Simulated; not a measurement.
# InH− (doublet): correlated methods under varied settings at distance In1–H2 = 1.500 Å

Aim: run InH− (doublet) at one geometry under a spread of methods and options, and see what each costs and gives.

The runs use an electronic-structure code, Gaussian basis; the settings change from run to run.

18 further runs of the same task are left out: 1 for a known fault of the program, 12 that didn't finish, 5 set aside as unsound or not needed.

**1. The system**

The geometry derives from a PBE0/def2-TZVPD stationary point (not a proven minimum). One bond is set to the value named and the two fragments are kept rigid. No spin-orbit coupling is included. Elements past krypton take def2 core potentials.

2 atoms, charge -1, spin multiplicity 2.

Atoms are counted from 1 here; the program's logs count them from 0.

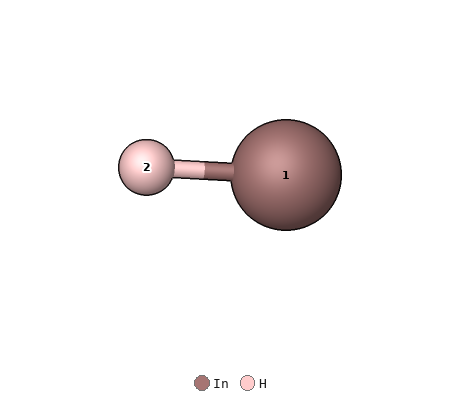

The geometry (indium brown, hydrogen pink); atoms are numbered from 1 in the order of the file.

**2. MRCISD+Q(3,2)/def2-SVPD**

File in.yaml:

```yaml
crystal:
  periodic: [false, false, false]
  atoms:
    - {symbol: In, position_ang: [0.000000, 0.000000, 0.000000]}
    - {symbol: H, position_ang: [0.000000, 0.000000, 1.500000]}
basis:
  gaussian: {orbitals: def2-SVPD, fitting: {mean_field: def2-universal-jkfit}}
total_charge: -1
magnetization: {spin_polarized: false, initial_magnetization: 1}
correlation: {method: fic_mrcisd_q, electrons: outside_noble_gas, active_space: {window: {electrons: 3, orbitals: 2}}}
```

The run is started by

```bash
> dft run in.yaml --threads 1 --pin off --events-out ev --progress --plain --max-ram 2393MiB
```

What it wrote:

```text
Functional definition: HF
  name "HF"
  cite "Fock, Z. Phys. 61, 126 (1930) doi:10.1007/BF01340294"
  parent pbe
  exchange = exact_x
  correlation = 0
236 factors; integrals over basis functions are off by at most 2.8e-1 eV
mean field evaluation 1: about -5162.1332 eV, gradient 1.1e1 eV
mean field evaluation 2: about -5162.6336 eV, gradient 4.0e0 eV
mean field evaluation 4: about -5162.6868 eV, gradient 2.2e-1 eV
mean field evaluation 8: about -5162.6875 eV, gradient 2.1e-1 eV
mean field evaluation 16: about -5162.5524 eV, gradient 1.7e0 eV
mean field evaluation 32: about -5161.6633 eV, gradient 6.7e-1 eV
mean field -5162.68774649 eV, -189.7252752879 hartree, gradient 1.1e-6 eV, S^2 0.750000; 8 other end points of the search recorded, 0 dependent functions left out
reference -5162.68774649 eV, -189.7252752879 hartree; 12, 11 occupied and 28, 29 virtual orbitals, 236 factors
state -5162.68774649 eV, -189.7252752879 hartree
contracted CI cycle   1: correlation 0.00000000 eV, 0.0000000000 hartree, residual 8.60e0 eV
contracted CI cycle   2: correlation -1.87466709 eV, -0.0688927447 hartree, residual 1.52e0 eV
contracted CI cycle   3: correlation -1.95907915 eV, -0.0719948309 hartree, residual 4.97e-1 eV
contracted CI cycle   4: correlation -1.96976975 eV, -0.0723877032 hartree, residual 2.10e-1 eV
contracted CI cycle   5: correlation -1.97150806 eV, -0.0724515850 hartree, residual 9.40e-2 eV
contracted CI cycle   6: correlation -1.97183738 eV, -0.0724636872 hartree, residual 3.48e-2 eV
contracted CI cycle   7: correlation -1.97188316 eV, -0.0724653695 hartree, residual 1.42e-2 eV
contracted CI cycle   8: correlation -1.97189000 eV, -0.0724656209 hartree, residual 4.39e-3 eV
contracted CI cycle   9: correlation -1.97189063 eV, -0.0724656442 hartree, residual 1.44e-3 eV
contracted CI cycle  10: correlation -1.97189070 eV, -0.0724656465 hartree, residual 4.08e-4 eV
state -5162.68774649 eV, -189.7252752879 hartree; corrected -5164.82209993 eV, -189.8037113303 hartree
WARN: 1 active orbitals are nearly empty or full. The corrections depend on them more than the energy does, and are more stable in an active space without them
Total energy: -5164.82209993 eV, -189.8037113303 hartree
```

Wall time 0.6 s (1 thread of Arm Neoverse V2, shared host).

From the report: 1 determinant; active occupations 2.00, 1.00. The report marks this result as in doubt.

**3. CCSDT on UHF/def2-SVP**

File in.yaml:

```yaml
crystal:
  periodic: [false, false, false]
  atoms:
    - {symbol: In, position_ang: [0.000000, 0.000000, 0.000000]}
    - {symbol: H, position_ang: [0.000000, 0.000000, 1.500000]}
basis:
  gaussian: {orbitals: def2-SVP}
total_charge: -1
magnetization: {spin_polarized: true, initial_magnetization: 1}
correlation: {method: ccsdt, electrons: outside_noble_gas}
```

Same command.

What it wrote:

```text
Functional definition: HF
  name "HF"
  cite "Fock, Z. Phys. 61, 126 (1930) doi:10.1007/BF01340294"
  parent pbe
  exchange = exact_x
  correlation = 0
670 factors; integrals over basis functions are off by at most 1.8e-7 eV
mean field evaluation 1: about -5162.0629 eV, gradient 7.6e0 eV
mean field evaluation 2: about -5162.0748 eV, gradient 7.6e0 eV
mean field evaluation 4: about -5162.6274 eV, gradient 8.6e-1 eV
mean field evaluation 8: about -5162.6455 eV, gradient 3.6e-3 eV
mean field evaluation 16: about -5162.6469 eV, gradient 3.1e-1 eV
mean field evaluation 32: about -5162.6454 eV, gradient 4.7e-2 eV
mean field evaluation 64: about -5162.5179 eV, gradient 2.1e0 eV
mean field evaluation 96: about -5160.5506 eV, gradient 6.0e0 eV
mean field evaluation 128: about -5161.1060 eV, gradient 2.7e0 eV
mean field evaluation 160: about -5161.0645 eV, gradient 2.3e-4 eV
mean field evaluation 192: about -5160.3931 eV, gradient 2.2e-3 eV
mean field evaluation 224: about -5162.6274 eV, gradient 8.6e-1 eV
mean field evaluation 256: about -5161.2264 eV, gradient 3.4e-2 eV
mean field evaluation 288: about -5160.2521 eV, gradient 3.7e0 eV
mean field evaluation 320: about -5159.8549 eV, gradient 5.8e0 eV
mean field evaluation 352: about -5161.2262 eV, gradient 7.5e-2 eV
mean field evaluation 384: about -5160.3931 eV, gradient 6.1e-4 eV
mean field evaluation 416: about -5160.3931 eV, gradient 8.4e-4 eV
mean field -5162.64981666 eV, -189.7238813927 hartree, gradient 4.8e-6 eV, S^2 0.864823; 13 other end points of the search recorded, 0 dependent functions left out
determinant -5162.64981666 eV, -189.7238813927 hartree, with singles and doubles -5164.45719023 eV, -189.7903011461 hartree
determinant -5161.22642525 eV, -189.6715727230 hartree, with singles and doubles -5163.13184255 eV, -189.7415955174 hartree
determinant -5161.06447155 eV, -189.6656210343 hartree, with singles and doubles -5162.98401736 eV, -189.7361630418 hartree
determinant -5160.39307164 eV, -189.6409475428 hartree, with singles and doubles -5162.19492075 eV, -189.7071642760 hartree
determinant -5159.16900129 eV, -189.5959637872 hartree, with singles and doubles -5161.04093085 eV, -189.6647559296 hartree
determinant -5159.16669943 eV, -189.5958791953 hartree, with singles and doubles -5161.04359836 eV, -189.6648539588 hartree
determinant -5162.64546655 eV, -189.7237215291 hartree, with singles and doubles -5164.46791985 eV, -189.7906954524 hartree
determinant -5162.64981666 eV, -189.7238813927 hartree, with singles and doubles -5164.46460403 eV, -189.7905735981 hartree
determinant -5162.64546655 eV, -189.7237215291 hartree, with singles and doubles -5164.46800748 eV, -189.7906986728 hartree
9 core orbitals not correlated: weight in the atoms' cores, before any rotation towards them, 0.988 or more for the frozen orbitals, at most 0.011 for the correlated occupied ones
reference -5162.64546655 eV, -189.7237215291 hartree; 3, 2 occupied and 19, 20 virtual orbitals, 670 factors
second order -1.34279936 eV of doubles, -0.00000000 eV of singles
cycle   1  -1.66658474 eV  change   -3.2e-1 eV  update   6.0e-2
cycle   2  -1.84999433 eV  change   -1.8e-1 eV  update   2.8e-2
cycle   3  -1.85961200 eV  change   -9.6e-3 eV  update   7.9e-3
cycle   4  -1.86111305 eV  change   -1.5e-3 eV  update   2.4e-3
cycle   5  -1.86007119 eV  change    1.0e-3 eV  update   1.0e-3
cycle   6  -1.86007992 eV  change   -8.7e-6 eV  update   3.8e-4
cycle   7  -1.86028455 eV  change   -2.0e-4 eV  update   1.1e-4
cycle   8  -1.86022724 eV  change    5.7e-5 eV  update   3.6e-5
cycle   9  -1.86021521 eV  change    1.2e-5 eV  update   1.1e-5
cycle  10  -1.86021975 eV  change   -4.5e-6 eV  update   4.2e-6
cycle  11  -1.86022079 eV  change   -1.0e-6 eV  update   1.6e-6
cycle  12  -1.86022052 eV  change    2.7e-7 eV  update   7.4e-7
cycle  13  -1.86022026 eV  change    2.6e-7 eV  update   3.1e-7
Total energy: -5164.50568681 eV, -189.7920833626 hartree
```

Run time: 2.4 s. Hardware: 1 thread of Arm Neoverse V2, shared host.

From the report: ⟨S²⟩ of the determinant 0.761 (pure doublet: 0.75); correlation -1.8602 eV; T1 0.014; largest double amplitude 0.10.

**4. CASSCF(1,4)/def2-SVPD**

File in.yaml:

```yaml
crystal:
  periodic: [false, false, false]
  atoms:
    - {symbol: In, position_ang: [0.000000, 0.000000, 0.000000]}
    - {symbol: H, position_ang: [0.000000, 0.000000, 1.500000]}
basis:
  gaussian: {orbitals: def2-SVPD}
total_charge: -1
magnetization: {spin_polarized: false, initial_magnetization: 1}
hamiltonian: {pseudopotentials: {relativity: none}}
correlation: {active_space: {window: {electrons: 1, orbitals: 4}, states: [{multiplicity: 2, weights: [1, 1, 1, 1]}]}}
```

Launched as before.

What it wrote:

```text
Functional definition: HF
  name "HF"
  cite "Fock, Z. Phys. 61, 126 (1930) doi:10.1007/BF01340294"
  parent pbe
  exchange = exact_x
  correlation = 0
850 factors; integrals over basis functions are off by at most 1.0e-7 eV
mean field evaluation 1: about -5162.1245 eV, gradient 1.1e1 eV
mean field evaluation 2: about -5162.1334 eV, gradient 1.1e1 eV
mean field evaluation 4: about -5162.6786 eV, gradient 8.9e-1 eV
mean field evaluation 8: about -5162.6873 eV, gradient 2.2e-1 eV
mean field evaluation 16: about -5162.5355 eV, gradient 2.7e0 eV
mean field evaluation 32: about -5161.4332 eV, gradient 5.0e0 eV
mean field evaluation 64: about -5161.6608 eV, gradient 7.7e-1 eV
mean field -5162.68824286 eV, -189.7252935294 hartree, gradient 1.7e-6 eV, S^2 0.750000; 8 other end points of the search recorded, 0 dependent functions left out
reference -5162.68824286 eV, -189.7252935294 hartree; 12, 11 occupied and 28, 29 virtual orbitals, 850 factors
state -5162.65411864 eV, -189.7240394872 hartree
state -5162.65411864 eV, -189.7240394872 hartree
state -5161.51883841 eV, -189.6823187083 hartree
state -5159.80987080 eV, -189.6195153073 hartree
Total energy: -5161.65923662 eV, -189.6874782475 hartree
```

Run time: 1.6 s. Hardware: 1 thread of Arm Neoverse V2, shared host.

From the report: 4 determinants; active occupations (of the averaged states) 0.25, 0.25, 0.25, 0.25.

[end of part 1 of 2]
